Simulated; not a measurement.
# Ir (Fm-3m): all-electron equation of state, by script

A script is to give an all-electron equation of state; the system is Ir (Fm-3m).

The COD entry's cell or inner coordinates are ideal or old and differ from later refinements, so a difference from it is no clean test against experiment.

Computed with an electronic-structure code through its Python package. Level of theory: DFT PBEsol, all-electron LAPW.

**Experimental background.**

Iridium (fcc metal, Fm-3m): electronic spectra and dielectric response

Iridium is a face-centred cubic metal held together largely by a broad, partly filled 5d band that crosses the Fermi level, so its low-energy optical response joins free-carrier and interband parts. Reflectivity of a sputtered polycrystalline film on oxidised silicon at room temperature, analysed by Kramers–Kronig transformation and Drude–Lorentz fitting, gives a bound-charge dielectric constant at zero frequency of 48 ± 10 [3]. This excludes the Drude term and corresponds to the interband part of a calculated response. Because the crystal is cubic, the film gives the same optical information as a single crystal [3]. The interband absorption peaks include those at 1.0, 1.9, 3.1 and 4.2 eV; they are assigned to transitions from occupied to empty 5d bands with the help of a calculated density of states [3].

Valence-band photoemission on iridium powder places the d-band centre at −3.99 eV relative to the Fermi level [4]. The spectrum samples occupied states only, so a centre taken over the whole d band would lie higher.

The empty 5d states appear at the L₃ edge. The fitted white-line maximum of a powder at room temperature is at 11218.1 ± 0.1 eV [1], while the first derivative for a metal foil gives a threshold of 11215.8 eV [2]. The two mark different points of the edge and need not coincide.

For the metallic component of the 4f₇/₂ and 4f₅/₂ core levels, photoemission gives about 61.0 and 64.0 eV in an anodised Ir(Ni) film on glassy carbon [5], and 60.8 and 63.8 eV in a partly oxidised film grown by atomic layer deposition on NiO/Ni/ZrO₂/n-Si [6]. The spin-orbit splitting is 3.0 eV in both.

Sources

[1] "Spin-Orbit Coupling in Iridium-Based 5d Compounds Probed by X-ray Absorption Spectroscopy" (2012, arXiv:1205.6540)
[2] "Iridium Single Atoms to Nanoparticles: Nurturing the Local Synergy with Cobalt‐Oxide Supported Palladium Nanoparticles for Oxygen Reduction Reaction" (2024, doi:10.1002/advs.202404076)
[3] "Dielectric constants of Ir, Ru, Pt, and IrO2: Contributions from bound charges" (2006, arXiv:cond-mat/0607027)
[4] "Sub-10-nm-sized Au@AuxIr1−x metal-core/alloy-shell nanoparticles as highly durable catalysts for acidic water splitting" (2024, doi:10.1093/nsr/nwae056)
[5] "Oxygen Evolution Reaction at IrO2/Ir(Ni) Film Electrodes Prepared by Galvanic Replacement and Anodization: Effect of Precursor Ni Film Thickness" (2019, doi:10.3390/molecules24112095)
[6] "Atomically dispersed iridium catalysts on silicon photoanode for efficient photoelectrochemical water splitting" (2023, doi:10.1038/s41467-023-36335-0)

This is context; the session makes no direct comparison.

### Step 1. Starting point

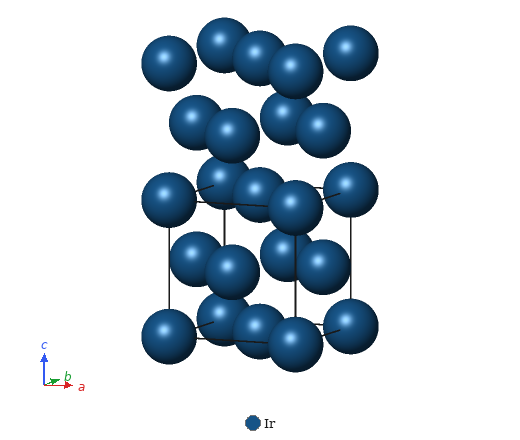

The structure that the script starts from, seen slightly off an axis (iridium blue). 1×1×2 cells are drawn. The cell is the conventional one. Atoms on cell faces are repeated.

The script holds or builds the structure itself.

### Step 2. The code

Input file run_eos_lapw.py:

```python
'''E(V) of Ir on LAPW.'''

import dft
from ase.eos import EquationOfState
from ase.units import GPa
import numpy as np

VECTORS = np.array([
    [0.0, 1.9156, 1.9156],
    [1.9156, 0.0, 1.9156],
    [1.9156, 1.9156, 0.0],
])
SITES = [
    ('Ir', (0.0, 0.0, 0.0)),
]


def crystal_on(cell):
    crystal = dft.Crystal(lattice=dft.Lattice.of(cell))
    for symbol, position in SITES:
        crystal = crystal.atom(symbol, position)
    return crystal

volumes, energies = [], []
for scale in np.linspace(0.94, 1.06, 5):
    cell = VECTORS * scale ** (1 / 3)
    calc = crystal_on(cell).calculation()
    calc = calc.functional('pbesol')
    calc = calc.occupations(dft.OccupationsMethod.METHFESSEL_PAXTON, width=0.05)
    calc = calc.mixing('msr1', ndim=4, beta=0.4)
    calc = calc.scf(tolerance=1e-05, max_iterations=100, algorithm='direct_min').kpoints(10, 10, 10)
    calc = calc.pseudopotentials('all_electron', lapw=True, relativity='scalar')
    data = calc.run(threads=1, backend='cpu').report
    volumes.append(abs(np.linalg.det(cell)) / len(SITES))
    energies.append(data['free_energy_ev'] / len(SITES))
    print(f'{scale:.3f} {volumes[-1]:9.4f} A^3/atom {energies[-1]:16.5f} eV/atom  (estimated basis error {1000 * data["lapw_basis_errors"]["total_ev_per_atom"]:.2f} meV/atom)')
v0, e0, bulk = EquationOfState(volumes, energies, eos='birchmurnaghan').fit()
print(f'V0 = {v0:.4f} A^3/atom, B0 = {bulk / GPa:.1f} GPa')
```

### Step 3. What the engine is handed

The engine receives this input (first run):

```yaml
crystal:
  lattice:
    - [0.0, 1.8764951498555296, 1.8764951498555296]
    - [1.8764951498555296, 0.0, 1.8764951498555296]
    - [1.8764951498555296, 1.8764951498555296, 0.0]
  atoms:
    - { symbol: Ir, position: [0.0, 0.0, 0.0] }
kpoints:
  mp_grid:
    grid: [10, 10, 10]
hamiltonian:
  xc: pbesol
  pseudopotentials:
    kind: all_electron
    relativity: scalar
    lapw: {}
scf:
  max_iter: 100
  algorithm: direct_min
  convergence:
    dr2_threshold: 1.0e-05
  mixing:
    algorithm: msr1
    beta: 0.4
    ndim: 4
  occupations:
    method: methfessel_paxton
    width: 0.05
```

### Step 4. Launch

The run is started by

```console
python run_eos_lapw.py
```

Log:

```text
0.940   13.2152 A^3/atom    -484889.66209 eV/atom  (estimated basis error 0.06 meV/atom)
0.970   13.6369 A^3/atom    -484889.71409 eV/atom  (estimated basis error 0.06 meV/atom)
1.000   14.0587 A^3/atom    -484889.72951 eV/atom  (estimated basis error 0.06 meV/atom)
1.030   14.4804 A^3/atom    -484889.71438 eV/atom  (estimated basis error 0.06 meV/atom)
1.060   14.9022 A^3/atom    -484889.67377 eV/atom  (estimated basis error 0.06 meV/atom)
V0 = 14.0487 A^3/atom, B0 = 387.4 GPa
```

Run time: 77 s. Hardware: 1 thread of Arm Neoverse V2, shared host; peak memory 0.48 GiB.

### Step 5. Inputs of later runs

The engine's inputs for some of the other runs:

Run 2, against run 1:

```diff
@@ -3,3 +3,3 @@
-    - [0.0, 1.8764951498555296, 1.8764951498555296]
-    - [1.8764951498555296, 0.0, 1.8764951498555296]
-    - [1.8764951498555296, 1.8764951498555296, 0.0]
+    - [0.0, 1.896249182041632, 1.896249182041632]
+    - [1.896249182041632, 0.0, 1.896249182041632]
+    - [1.896249182041632, 1.896249182041632, 0.0]
```

Run 4, against run 1:

```diff
@@ -3,3 +3,3 @@
-    - [0.0, 1.8764951498555296, 1.8764951498555296]
-    - [1.8764951498555296, 0.0, 1.8764951498555296]
-    - [1.8764951498555296, 1.8764951498555296, 0.0]
+    - [0.0, 1.9345675701861051, 1.9345675701861051]
+    - [1.9345675701861051, 0.0, 1.9345675701861051]
+    - [1.9345675701861051, 1.9345675701861051, 0.0]
```

Run 5, against run 1:

```diff
@@ -3,3 +3,3 @@
-    - [0.0, 1.8764951498555296, 1.8764951498555296]
-    - [1.8764951498555296, 0.0, 1.8764951498555296]
-    - [1.8764951498555296, 1.8764951498555296, 0.0]
+    - [0.0, 1.9531703226319974, 1.9531703226319974]
+    - [1.9531703226319974, 0.0, 1.9531703226319974]
+    - [1.9531703226319974, 1.9531703226319974, 0.0]
```

Lines on the test bed's own set-up are left out of the output.

### Step 6. The runs side by side

One row for each of the 5 runs:

| run | volume (Å³/atom) | energy from run 3 (meV/atom) | SCF cycles | CPU time (s) |
| --- | --- | --- | --- | --- |
| 1 | 13.215 | 67.42 | 6 | 16 |
| 2 | 13.637 | 15.42 | 6 | 16 |
| 3 | 14.059 | 0.00 | 6 | 16 |
| 4 | 14.480 | 15.13 | 6 | 14 |
| 5 | 14.902 | 55.73 | 6 | 14 |

Energies are free energies F = E - TS of the smeared occupations. 

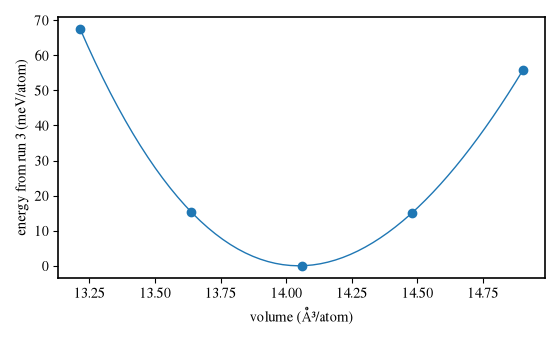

Energy against volume; the line is a third-order Birch-Murnaghan fit.

### Step 7. Summary of results

| quantity | value |
| --- | --- |
| runs compared | 5 |
| range of energy | 67.42 meV/atom |
| lowest point, volume (Å³/atom) | 14.059 |
| equilibrium volume (fit) | 14.05 Å³/atom |
| bulk modulus (fit) | 387 GPa |

A third-order Birch-Murnaghan fit through the 5 points has its minimum at 14.05 Å³ an atom, 0.1 % below the typed cell, with a bulk modulus of 387 GPa and dB/dP = 5.0. From that minimum the energy rises by 67.4 meV an atom on the compressed side and 55.7 meV on the expanded side. Notes:
- For a metal this k-point mesh is coarse: on a finer one energies can move by several to tens of meV an atom and pressures by half a GPa or more, differences at one mesh by less.
- Of the deposited cell: the entry's cell lengths or inner coordinates differ somewhat from later room-temperature determinations.
- Spin-orbit coupling, which matters for elements this heavy, is left out.
